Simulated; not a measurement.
# Counting the atoms in a cell of RbBr

RbBr, cubic, space group Fm3̄m (No. 225), a = 6.670 Å. This is the relaxed structure, by LDA.

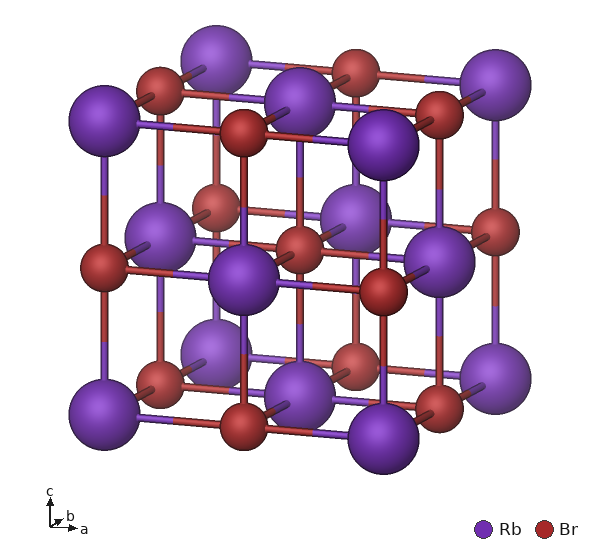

The picture shows more atoms than one cell owns: a corner is shared by eight cells, an edge by four and a face by two. That gives:

| element | place | drawn | share of each | atoms |
| --- | --- | --- | --- | --- |
| Rb | at a corner | 8 | 1/8 | 1 |
| Rb | on a face | 6 | 1/2 | 3 |
| Br | on an edge | 12 | 1/4 | 3 |
| Br | inside | 1 | 1 | 1 |

So the cell holds 4 Rb and 4 Br, which is four formula units of RbBr.

Its volume is 296.73 Å³ and the atoms in it weigh 661.49 u, so the density is 661.49 × 1.6605 / 296.73 = 3.70 g/cm³.

The run (cell relaxation, LDA, RbBr, 2 atoms, k-mesh 6×6×6, cutoff 420 eV) took 1.2 s on 4 threads of Arm Neoverse V2, shared host.
